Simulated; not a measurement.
**Nudged elastic band, with input and output: SiO2 (part 1 of 2)**

SiO2 (P3₂21, 9 atoms in the cell), computed with DFT PBEsol, scalar-relativistic, plane waves, PAW, no spin polarisation.

The structure derives from an entry of the Crystallography Open Database. It belongs to a series of runs on one base structure; here: band between the two distorted minima. Figures and captions count atoms from 1; the log counts them from 0 in places.

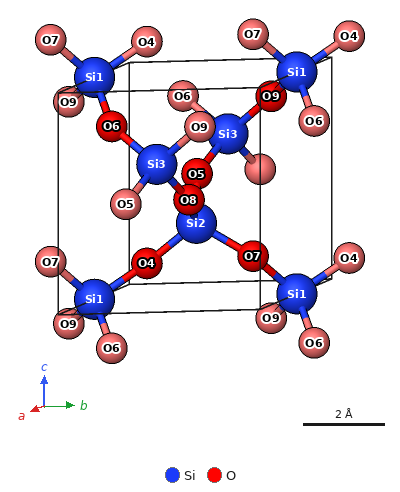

The structure as given in the input (ball-and-stick view of the cell of the calculation, seen slightly off an axis; neighbours outside the cell are drawn fainter; atoms are numbered from 1 in the order of the input). An atom can appear more than once, as a periodic image. Near neighbours in the periodic cell (some may lie outside the picture): Si has 4 O at 1.62 Å; O has 2 Si at 1.62 Å.

Input
```yaml
crystal:
  lattice:
    - [5.0797170108, 0.0, 0.0]
    - [-2.5398585054, 4.3991639754, 0.0]
    - [0.0, 0.0, 5.5590141059]
  atoms:
    - { symbol: Si, position: [0.4878552509, 0.0, 0.0] }
    - { symbol: Si, position: [0.5121447491, 0.5121447491, 0.3333333333] }
    - { symbol: Si, position: [0.0, 0.4878552509, 0.6666666667] }
    - { symbol: O, position: [0.4172894379, 0.2340221826, 0.1460610525] }
    - { symbol: O, position: [0.2340221826, 0.4172894379, 0.5206056142] }
    - { symbol: O, position: [0.7659778174, 0.1832672554, 0.8127277191] }
    - { symbol: O, position: [0.5827105621, 0.8167327446, 0.1872722809] }
    - { symbol: O, position: [0.8167327446, 0.5827105621, 0.4793943858] }
    - { symbol: O, position: [0.1832672554, 0.7659778174, 0.8539389475] }
basis:
  ecutwfc: 420
kpoints:
  mp_grid: { grid: [6, 6, 4] }
hamiltonian:
  xc: pbesol
scf:
  occupations: { method: gaussian, width: 0.05 }
output:
  forces: true
neb:
  images: 5
  f_tol: 0.05
  max_iterations: 60
  order_check: false
  final_atoms:
    - { symbol: Si, position: [0.512144973, 0.0, 0.0] }
    - { symbol: Si, position: [0.487855027, 0.487855027, 0.3333333333] }
    - { symbol: Si, position: [0.0, 0.512144973, 0.6666666667] }
    - { symbol: O, position: [0.4172897115, 0.1832659835, 0.1872734392] }
    - { symbol: O, position: [0.1832659835, 0.4172897115, 0.4793932275] }
    - { symbol: O, position: [0.8167340165, 0.234023728, 0.8539401059] }
    - { symbol: O, position: [0.5827102885, 0.765976272, 0.1460598941] }
    - { symbol: O, position: [0.765976272, 0.5827102885, 0.5206067725] }
    - { symbol: O, position: [0.234023728, 0.8167340165, 0.8127265608] }
  climbing: immediate
```

Machine: 2 threads of Arm Neoverse V1, 24 GiB of memory available, shared host.

Run as:
```bash
dft run input.yaml --threads 2 --pin off --max-ram 5120MiB --backend cpu --events-out ev --progress --plain --runs-dir out
```

Output
```
Warning: neb: disabling space-group detection — the band's intermediate images generally break the endpoint symmetry, so no spatial operation reduces the k-mesh or symmetrises the density, except that a semilocal band can use its path's symmetry ahead of convergence; time reversal is kept, so that k and −k are solved as one point where they differ and the mesh holds both, and exact exchange and, on two spinor components, a DFT+U term hold to it where the run has them: on two components no moment then forms, and a state that bears one, which a typed moment (crystal.atoms[].spin; refused beside efield: under a hybrid functional) reaches, can lie lower, under hf by electronvolts; crystal.symmetry.detect: false (a key that needs symmetry detection or time reversal refuses this as the deck is read) with time_reversal: false beside it drops time reversal too
Engine: dft, aarch64-unknown-linux-gnu
Pseudopotentials: kind: paw
Pseudopotential: Si, paw, valence charge 4, recommended cutoff 420 eV (normal), Si.paw
Pseudopotential: O, paw, valence charge 6, recommended cutoff 420 eV (normal), O.paw
Functional definition: PBEsol
  exchange = pbesol_x
  correlation = pbesol_c
parallel-image band execution: 2 concurrent image workers
NEB image 0
Crystal: 9 atoms, lattice volume = 124.225 Å³
Basis set: ecut = 420 eV, 2461 PW (Γ), exchange–correlation on 72×72×80 points (8 copies of the dense FFT grid, shifted against one another)
Bands: 33, of which v1, the nominal top of the filled ones, is band 24 counted from 1 (23 counted from 0)
Symmetry: 1 space group operations
k-points: 76 of 144 (time reversal used)
Non-local potential: Si, projectors of the file, l = 0: 2, l = 1: 2, l = 2: 2
Non-local potential: O, projectors of the file, l = 0: 2, l = 1: 2, l = 2: 1
PAW form: soft (Blöchl's): semilocal exchange-correlation on the pseudo side does not see the compensation charge
PAW frozen core: Si, regenerated for the run's functional, and the local potential with it (the file was generated under x = pbe(κ = 0.804, μ = 0.2195149727645171), c = pbe(β = 0.06672455060314922))
PAW frozen core: O, regenerated for the run's functional, and the local potential with it (the file was generated under x = pbe(κ = 0.804, μ = 0.2195149727645171), c = pbe(β = 0.06672455060314922))
PAW one-centre angular grid: Si, 110 points (default); XC on 64 Gauss nodes
PAW one-centre angular grid: O, 110 points (default); XC on 64 Gauss nodes
Initial density: superposition of atomic densities (neutral atoms: chi_scale 0, normalization atom), corrected by the library's trained network
Initial wavefunctions: pseudopotential atomic-orbital guess
Functional: x = pbesol(κ = 0.804, μ = 0.12345679012345678), c = pbesol(β = 0.046)
SCF iter   1: F=—  HF=-5239.824566 eV  |F-HF|=—  |Δ(HF+E_count)|=         —  Δρ=1.19e-2  dr2=1.35e-1  ethr=1.77e-3  ⟨swp⟩=6.7  Hψ=13689  notcnv=0  defer=61
preconditioner: auto → Resta (q_TF=auto, 2.328 Å⁻¹)  ε∞=3.0  [insulator: Δε(μ)=5.405 eV  Ē_g=16.434 eV  σ=0.050 eV  W_gap=1.00  n_scr=22 (ndim 8)  ℏωp=23.1 eV  f_vac=0.187  D(μ)=0.00/eV (n_scr^D=0)  ε∞_Penn≈3.0]
SCF iter   2: F=—  HF=-5239.786605 eV  |F-HF|=—  |Δ(HF+E_count)|=   3.80e-2  Δρ=1.65e-3  dr2=1.13e-3  ethr=2.81e-4  ⟨swp⟩=2.8  Hψ=5061  notcnv=0  defer=140
SCF iter   3: F=—  HF=-5239.786895 eV  |F-HF|=—  |Δ(HF+E_count)|=   2.91e-4  Δρ=7.07e-4  dr2=3.50e-4  ethr=2.34e-6  ⟨swp⟩=2.2  Hψ=3840  notcnv=0  defer=140
SCF iter   4: F=—  HF=-5239.787087 eV  |F-HF|=—  |Δ(HF+E_count)|=   1.92e-4  Δρ=1.05e-4  dr2=1.56e-5  ethr=7.29e-7  ⟨swp⟩=2.9  Hψ=3836  notcnv=0  defer=140
SCF iter   5: F=—  HF=-5239.787096 eV  |F-HF|=—  |Δ(HF+E_count)|=   8.51e-6  Δρ=1.81e-5  dr2=6.74e-7  ethr=3.26e-8  ⟨swp⟩=2.5  Hψ=4111  notcnv=0  defer=140
SCF iter   6: F=—  HF=-5239.787097 eV  |F-HF|=—  |Δ(HF+E_count)|=   1.89e-6  Δρ=1.09e-5  dr2=1.06e-7  ethr=2.08e-10  ⟨swp⟩=5.0  Hψ=9573  notcnv=0
SCF iter   7: F=-5239.787097 eV  HF=-5239.787097 eV  |F-HF|=6.81e-9  |Δ(HF+E_count)|=   2.44e-9  Δρ=3.55e-6  dr2=1.08e-8  ethr=2.08e-10  ⟨swp⟩=4.8  Hψ=8156  notcnv=0
SCF 1 converged in 7 iterations: F = -5239.787097 eV  dr2 = 1.08e-8
  greatest PAW one-centre occupation: 0.859 electrons in one spin orbital (limit 2), on the O atom at site 6 (counted from 0), in its partial waves of l = 0
NSCF: frozen V_eff on 76 k-points
NEB image 6
SCF iter   1: F=—  HF=-5239.824739 eV  |F-HF|=—  |Δ(HF+E_count)|=         —  Δρ=1.19e-2  dr2=1.35e-1  ethr=1.77e-3  ⟨swp⟩=6.8  Hψ=13767  notcnv=0  defer=57
SCF iter   2: F=—  HF=-5239.786615 eV  |F-HF|=—  |Δ(HF+E_count)|=   3.81e-2  Δρ=1.66e-3  dr2=1.14e-3  ethr=2.82e-4  ⟨swp⟩=2.8  Hψ=5066  notcnv=0  defer=140
SCF iter   3: F=—  HF=-5239.786896 eV  |F-HF|=—  |Δ(HF+E_count)|=   2.81e-4  Δρ=7.07e-4  dr2=3.50e-4  ethr=2.38e-6  ⟨swp⟩=2.1  Hψ=3767  notcnv=0  defer=140
SCF iter   4: F=—  HF=-5239.787087 eV  |F-HF|=—  |Δ(HF+E_count)|=   1.91e-4  Δρ=1.03e-4  dr2=1.54e-5  ethr=7.30e-7  ⟨swp⟩=3.0  Hψ=3833  notcnv=0  defer=140
SCF iter   5: F=—  HF=-5239.787096 eV  |F-HF|=—  |Δ(HF+E_count)|=   8.65e-6  Δρ=1.77e-5  dr2=6.44e-7  ethr=3.21e-8  ⟨swp⟩=2.4  Hψ=3993  notcnv=0  defer=140
SCF iter   6: F=-5239.787097 eV  HF=-5239.787098 eV  |F-HF|=2.84e-8  |Δ(HF+E_count)|=   1.84e-6  Δρ=9.52e-6  dr2=8.14e-8  ethr=2.08e-10  ⟨swp⟩=5.0  Hψ=9570  notcnv=0
SCF 2 converged in 6 iterations: F = -5239.787097 eV  dr2 = 8.14e-8
  greatest PAW one-centre occupation: 0.859 electrons in one spin orbital (limit 2), on the O atom at site 7 (counted from 0), in its partial waves of l = 0
NSCF: frozen V_eff on 76 k-points
NEB end point (image 0): max|allowed force component| = 1.751e-3 eV/Å (the criterion of neb.relax_end_points is 1.000e-2)
NEB end point (image 6): max|allowed force component| = 1.706e-3 eV/Å (the criterion of neb.relax_end_points is 1.000e-2)
NEB image 1
SCF iter   1: F=—  HF=-5239.820591 eV  |F-HF|=—  |Δ(HF+E_count)|=         —  Δρ=1.20e-2  dr2=1.35e-1  ethr=1.77e-3  ⟨swp⟩=6.8  Hψ=13806  notcnv=0  defer=56
preconditioner: auto → Resta (q_TF=auto, 2.328 Å⁻¹)  ε∞=3.0  [insulator: Δε(μ)=5.425 eV  Ē_g=16.492 eV  σ=0.050 eV  W_gap=1.00  n_scr=22 (ndim 8)  ℏωp=23.1 eV  f_vac=0.192  D(μ)=0.00/eV (n_scr^D=0)  ε∞_Penn≈3.0]
SCF iter   2: F=—  HF=-5239.782414 eV  |F-HF|=—  |Δ(HF+E_count)|=   3.82e-2  Δρ=1.66e-3  dr2=1.13e-3  ethr=2.81e-4  ⟨swp⟩=2.7  Hψ=5043  notcnv=0  defer=143
SCF iter   3: F=—  HF=-5239.782677 eV  |F-HF|=—  |Δ(HF+E_count)|=   2.63e-4  Δρ=7.08e-4  dr2=3.41e-4  ethr=2.35e-6  ⟨swp⟩=2.1  Hψ=3678  notcnv=0  defer=143
SCF iter   4: F=—  HF=-5239.782855 eV  |F-HF|=—  |Δ(HF+E_count)|=   1.78e-4  Δρ=1.02e-4  dr2=1.42e-5  ethr=7.11e-7  ⟨swp⟩=2.7  Hψ=3992  notcnv=0  defer=143
SCF iter   5: F=—  HF=-5239.782878 eV  |F-HF|=—  |Δ(HF+E_count)|=   2.31e-5  Δρ=1.66e-5  dr2=5.90e-7  ethr=2.95e-8  ⟨swp⟩=2.4  Hψ=3976  notcnv=0  defer=143
SCF iter   6: F=-5239.782879 eV  HF=-5239.782879 eV  |F-HF|=8.51e-10  |Δ(HF+E_count)|=   1.61e-6  Δρ=6.78e-6  dr2=4.18e-8  ethr=2.08e-10  ⟨swp⟩=5.0  Hψ=9507  notcnv=0
SCF 3 converged in 6 iterations: F = -5239.782879 eV  dr2 = 4.18e-8
NEB image 2
SCF iter   1: F=—  HF=-5239.814124 eV  |F-HF|=—  |Δ(HF+E_count)|=         —  Δρ=1.20e-2  dr2=1.35e-1  ethr=1.77e-3  ⟨swp⟩=6.8  Hψ=13827  notcnv=0  defer=57
preconditioner: auto → Resta (q_TF=auto, 2.328 Å⁻¹)  ε∞=3.0  [insulator: Δε(μ)=5.435 eV  Ē_g=16.527 eV  σ=0.050 eV  W_gap=1.00  n_scr=22 (ndim 8)  ℏωp=23.1 eV  f_vac=0.194  D(μ)=0.00/eV (n_scr^D=0)  ε∞_Penn≈3.0]
SCF iter   2: F=—  HF=-5239.775932 eV  |F-HF|=—  |Δ(HF+E_count)|=   3.82e-2  Δρ=1.66e-3  dr2=1.11e-3  ethr=2.81e-4  ⟨swp⟩=2.7  Hψ=5057  notcnv=0  defer=149
SCF iter   3: F=—  HF=-5239.776191 eV  |F-HF|=—  |Δ(HF+E_count)|=   2.59e-4  Δρ=7.08e-4  dr2=3.35e-4  ethr=2.32e-6  ⟨swp⟩=2.0  Hψ=3596  notcnv=0  defer=149
SCF iter   4: F=—  HF=-5239.776360 eV  |F-HF|=—  |Δ(HF+E_count)|=   1.69e-4  Δρ=1.00e-4  dr2=1.36e-5  ethr=6.99e-7  ⟨swp⟩=2.5  Hψ=3988  notcnv=0  defer=149
SCF iter   5: F=—  HF=-5239.776378 eV  |F-HF|=—  |Δ(HF+E_count)|=   1.80e-5  Δρ=1.59e-5  dr2=5.31e-7  ethr=2.84e-8  ⟨swp⟩=2.4  Hψ=3942  notcnv=0  defer=149
SCF iter   6: F=-5239.776380 eV  HF=-5239.776380 eV  |F-HF|=6.05e-10  |Δ(HF+E_count)|=   1.44e-6  Δρ=6.38e-6  dr2=3.72e-8  ethr=2.08e-10  ⟨swp⟩=5.0  Hψ=9451  notcnv=0
SCF 4 converged in 6 iterations: F = -5239.776380 eV  dr2 = 3.72e-8
NEB image 3
SCF iter   1: F=—  HF=-5239.811198 eV  |F-HF|=—  |Δ(HF+E_count)|=         —  Δρ=1.19e-2  dr2=1.34e-1  ethr=1.77e-3  ⟨swp⟩=7.0  Hψ=13835  notcnv=0  defer=58
preconditioner: auto → Resta (q_TF=auto, 2.328 Å⁻¹)  ε∞=2.9  [insulator: Δε(μ)=5.438 eV  Ē_g=16.539 eV  σ=0.050 eV  W_gap=1.00  n_scr=22 (ndim 8)  ℏωp=23.1 eV  f_vac=0.194  D(μ)=0.00/eV (n_scr^D=0)  ε∞_Penn≈2.9]
SCF iter   2: F=—  HF=-5239.773099 eV  |F-HF|=—  |Δ(HF+E_count)|=   3.81e-2  Δρ=1.64e-3  dr2=1.09e-3  ethr=2.80e-4  ⟨swp⟩=2.6  Hψ=5086  notcnv=0  defer=146
SCF iter   3: F=—  HF=-5239.773369 eV  |F-HF|=—  |Δ(HF+E_count)|=   2.71e-4  Δρ=7.07e-4  dr2=3.34e-4  ethr=2.28e-6  ⟨swp⟩=2.1  Hψ=3775  notcnv=0  defer=146
SCF iter   4: F=—  HF=-5239.773535 eV  |F-HF|=—  |Δ(HF+E_count)|=   1.66e-4  Δρ=1.01e-4  dr2=1.37e-5  ethr=6.95e-7  ⟨swp⟩=2.5  Hψ=3953  notcnv=0  defer=146
SCF iter   5: F=—  HF=-5239.773538 eV  |F-HF|=—  |Δ(HF+E_count)|=   2.48e-6  Δρ=1.61e-5  dr2=5.45e-7  ethr=2.86e-8  ⟨swp⟩=2.4  Hψ=3952  notcnv=0  defer=146
SCF iter   6: F=-5239.773539 eV  HF=-5239.773539 eV  |F-HF|=4.42e-9  |Δ(HF+E_count)|=   1.46e-6  Δρ=6.80e-6  dr2=4.15e-8  ethr=2.08e-10  ⟨swp⟩=5.0  Hψ=9516  notcnv=0
SCF 5 converged in 6 iterations: F = -5239.773539 eV  dr2 = 4.15e-8
  greatest PAW one-centre occupation: 0.860 electrons in one spin orbital (limit 2), on the O atom at site 7 (counted from 0), in its partial waves of l = 0
NEB image 4
SCF iter   1: F=—  HF=-5239.814146 eV  |F-HF|=—  |Δ(HF+E_count)|=         —  Δρ=1.20e-2  dr2=1.35e-1  ethr=1.77e-3  ⟨swp⟩=6.8  Hψ=13854  notcnv=0  defer=56
SCF iter   2: F=—  HF=-5239.775929 eV  |F-HF|=—  |Δ(HF+E_count)|=   3.82e-2  Δρ=1.66e-3  dr2=1.11e-3  ethr=2.81e-4  ⟨swp⟩=2.7  Hψ=5057  notcnv=0  defer=149
SCF iter   3: F=—  HF=-5239.776192 eV  |F-HF|=—  |Δ(HF+E_count)|=   2.63e-4  Δρ=7.08e-4  dr2=3.35e-4  ethr=2.32e-6  ⟨swp⟩=2.0  Hψ=3618  notcnv=0  defer=149
SCF iter   4: F=—  HF=-5239.776362 eV  |F-HF|=—  |Δ(HF+E_count)|=   1.70e-4  Δρ=1.00e-4  dr2=1.36e-5  ethr=6.99e-7  ⟨swp⟩=2.5  Hψ=3984  notcnv=0  defer=149
SCF iter   5: F=—  HF=-5239.776379 eV  |F-HF|=—  |Δ(HF+E_count)|=   1.71e-5  Δρ=1.60e-5  dr2=5.36e-7  ethr=2.84e-8  ⟨swp⟩=2.5  Hψ=4016  notcnv=0  defer=149
SCF iter   6: F=-5239.776381 eV  HF=-5239.776381 eV  |F-HF|=5.63e-10  |Δ(HF+E_count)|=   1.46e-6  Δρ=6.42e-6  dr2=3.74e-8  ethr=2.08e-10  ⟨swp⟩=5.0  Hψ=9434  notcnv=0
SCF 6 converged in 6 iterations: F = -5239.776381 eV  dr2 = 3.74e-8
NEB image 5
SCF iter   1: F=—  HF=-5239.820669 eV  |F-HF|=—  |Δ(HF+E_count)|=         —  Δρ=1.20e-2  dr2=1.35e-1  ethr=1.77e-3  ⟨swp⟩=6.8  Hψ=13856  notcnv=0  defer=58
SCF iter   2: F=—  HF=-5239.782421 eV  |F-HF|=—  |Δ(HF+E_count)|=   3.82e-2  Δρ=1.67e-3  dr2=1.14e-3  ethr=2.81e-4  ⟨swp⟩=2.7  Hψ=5046  notcnv=0  defer=143
SCF iter   3: F=—  HF=-5239.782680 eV  |F-HF|=—  |Δ(HF+E_count)|=   2.59e-4  Δρ=7.08e-4  dr2=3.41e-4  ethr=2.37e-6  ⟨swp⟩=2.1  Hψ=3679  notcnv=0  defer=143
SCF iter   4: F=—  HF=-5239.782857 eV  |F-HF|=—  |Δ(HF+E_count)|=   1.77e-4  Δρ=1.01e-4  dr2=1.41e-5  ethr=7.11e-7  ⟨swp⟩=2.7  Hψ=3988  notcnv=0  defer=143
SCF iter   5: F=—  HF=-5239.782879 eV  |F-HF|=—  |Δ(HF+E_count)|=   2.18e-5  Δρ=1.65e-5  dr2=5.76e-7  ethr=2.94e-8  ⟨swp⟩=2.5  Hψ=4102  notcnv=0  defer=143
SCF iter   6: F=-5239.782880 eV  HF=-5239.782880 eV  |F-HF|=3.20e-9  |Δ(HF+E_count)|=   1.60e-6  Δρ=6.35e-6  dr2=3.68e-8  ethr=2.08e-10  ⟨swp⟩=5.0  Hψ=9450  notcnv=0
SCF 7 converged in 6 iterations: F = -5239.782880 eV  dr2 = 3.68e-8
NEB iter   1: max|band force component| = 8.120e-2 eV/Å  barrier→ = 0.0136 eV  barrier← = 0.0136 eV  CI = image 3  Δτ_max = 0.0013 Å  (43 SCF iters)
NEB image 1
Initial density: handed on by an earlier stage of this run
Initial wavefunctions: those handed on with the density
iter 1 solved again at ethr=2.42e-8 eV; its pass at ethr=3.10e-3 eV (dr2=1.16e-5 eV) is discarded
SCF iter   1: F=—  HF=-5239.783058 eV  |F-HF|=—  |Δ(HF+E_count)|=         —  Δρ=1.09e-4  dr2=1.27e-5  ethr=2.42e-8  ⟨swp⟩=2.6  Hψ=11230  notcnv=0
preconditioner: auto → Resta (q_TF=auto, 2.328 Å⁻¹)  ε∞=2.9  [insulator: Δε(μ)=5.551 eV  Ē_g=16.585 eV  σ=0.050 eV  W_gap=1.00  n_scr=22 (ndim 8)  ℏωp=23.1 eV  f_vac=0.186  D(μ)=0.00/eV (n_scr^D=0)  ε∞_Penn≈2.9]
SCF iter   2: F=—  HF=-5239.783061 eV  |F-HF|=—  |Δ(HF+E_count)|=   2.72e-6  Δρ=4.66e-5  dr2=2.77e-6  ethr=2.42e-8  ⟨swp⟩=2.8  Hψ=4054  notcnv=0
SCF iter   3: F=—  HF=-5239.783060 eV  |F-HF|=—  |Δ(HF+E_count)|=   1.04e-6  Δρ=1.46e-5  dr2=2.00e-7  ethr=5.76e-9  ⟨swp⟩=2.0  Hψ=3876  notcnv=0
SCF iter   4: F=-5239.783059 eV  HF=-5239.783059 eV  |F-HF|=4.19e-9  |Δ(HF+E_count)|=   5.27e-8  Δρ=3.42e-6  dr2=1.30e-8  ethr=2.08e-10  ⟨swp⟩=4.2  Hψ=8188  notcnv=0
SCF 8 converged in 4 iterations: F = -5239.783059 eV  dr2 = 1.30e-8
  greatest PAW one-centre occupation: 0.859 electrons in one spin orbital (limit 2), on the O atom at site 4 (counted from 0), in its partial waves of l = 0
NEB image 2
iter 1 solved again at ethr=6.01e-8 eV; its pass at ethr=3.10e-3 eV (dr2=2.89e-5 eV) is discarded
SCF iter   1: F=—  HF=-5239.776851 eV  |F-HF|=—  |Δ(HF+E_count)|=         —  Δρ=1.72e-4  dr2=3.20e-5  ethr=6.01e-8  ⟨swp⟩=2.7  Hψ=11242  notcnv=0
preconditioner: auto → Resta (q_TF=auto, 2.328 Å⁻¹)  ε∞=2.9  [insulator: Δε(μ)=5.562 eV  Ē_g=16.620 eV  σ=0.050 eV  W_gap=1.00  n_scr=22 (ndim 8)  ℏωp=23.1 eV  f_vac=0.189  D(μ)=0.00/eV (n_scr^D=0)  ε∞_Penn≈2.9]
SCF iter   2: F=—  HF=-5239.776844 eV  |F-HF|=—  |Δ(HF+E_count)|=   7.62e-6  Δρ=7.28e-5  dr2=6.86e-6  ethr=6.01e-8  ⟨swp⟩=2.8  Hψ=4020  notcnv=0
SCF iter   3: F=—  HF=-5239.776841 eV  |F-HF|=—  |Δ(HF+E_count)|=   2.66e-6  Δρ=2.25e-5  dr2=4.70e-7  ethr=1.43e-8  ⟨swp⟩=2.0  Hψ=3876  notcnv=0
SCF iter   4: F=-5239.776841 eV  HF=-5239.776841 eV  |F-HF|=7.76e-9  |Δ(HF+E_count)|=   1.29e-7  Δρ=5.32e-6  dr2=3.05e-8  ethr=2.08e-10  ⟨swp⟩=5.0  Hψ=9255  notcnv=0
SCF 9 converged in 4 iterations: F = -5239.776841 eV  dr2 = 3.05e-8
NEB image 3
iter 1 solved again at ethr=7.32e-8 eV; its pass at ethr=3.10e-3 eV (dr2=3.52e-5 eV) is discarded
SCF iter   1: F=—  HF=-5239.774139 eV  |F-HF|=—  |Δ(HF+E_count)|=         —  Δρ=1.90e-4  dr2=3.91e-5  ethr=7.32e-8  ⟨swp⟩=2.7  Hψ=11171  notcnv=0
preconditioner: auto → Resta (q_TF=auto, 2.328 Å⁻¹)  ε∞=2.9  [insulator: Δε(μ)=5.566 eV  Ē_g=16.631 eV  σ=0.050 eV  W_gap=1.00  n_scr=22 (ndim 8)  ℏωp=23.1 eV  f_vac=0.190  D(μ)=0.00/eV (n_scr^D=0)  ε∞_Penn≈2.9]
SCF iter   2: F=—  HF=-5239.774115 eV  |F-HF|=—  |Δ(HF+E_count)|=   2.41e-5  Δρ=8.02e-5  dr2=8.36e-6  ethr=7.32e-8  ⟨swp⟩=2.7  Hψ=4013  notcnv=0
SCF iter   3: F=—  HF=-5239.774112 eV  |F-HF|=—  |Δ(HF+E_count)|=   3.25e-6  Δρ=2.47e-5  dr2=5.69e-7  ethr=1.74e-8  ⟨swp⟩=2.0  Hψ=3876  notcnv=0
SCF iter   4: F=-5239.774111 eV  HF=-5239.774111 eV  |F-HF|=8.99e-9  |Δ(HF+E_count)|=   1.58e-7  Δρ=5.86e-6  dr2=3.69e-8  ethr=2.08e-10  ⟨swp⟩=5.0  Hψ=9383  notcnv=0
SCF 10 converged in 4 iterations: F = -5239.774111 eV  dr2 = 3.69e-8
NEB image 4
iter 1 solved again at ethr=6.01e-8 eV; its pass at ethr=3.10e-3 eV (dr2=2.89e-5 eV) is discarded
SCF iter   1: F=—  HF=-5239.776852 eV  |F-HF|=—  |Δ(HF+E_count)|=         —  Δρ=1.72e-4  dr2=3.20e-5  ethr=6.01e-8  ⟨swp⟩=2.7  Hψ=11222  notcnv=0
SCF iter   2: F=—  HF=-5239.776844 eV  |F-HF|=—  |Δ(HF+E_count)|=   7.62e-6  Δρ=7.28e-5  dr2=6.86e-6  ethr=6.01e-8  ⟨swp⟩=2.7  Hψ=4000  notcnv=0
SCF iter   3: F=—  HF=-5239.776842 eV  |F-HF|=—  |Δ(HF+E_count)|=   2.66e-6  Δρ=2.26e-5  dr2=4.74e-7  ethr=1.43e-8  ⟨swp⟩=2.0  Hψ=3876  notcnv=0
SCF iter   4: F=-5239.776842 eV  HF=-5239.776841 eV  |F-HF|=7.85e-9  |Δ(HF+E_count)|=   1.31e-7  Δρ=5.32e-6  dr2=3.06e-8  ethr=2.08e-10  ⟨swp⟩=5.0  Hψ=9294  notcnv=0
SCF 11 converged in 4 iterations: F = -5239.776842 eV  dr2 = 3.06e-8
NEB image 5
iter 1 solved again at ethr=2.42e-8 eV; its pass at ethr=3.10e-3 eV (dr2=1.16e-5 eV) is discarded
```

Cost: the PBEsol path search behind this (9 atoms in its input) took 6.1 min of wall time on 2 threads of Arm Neoverse V1. The machine was shared, and the program was a development build.
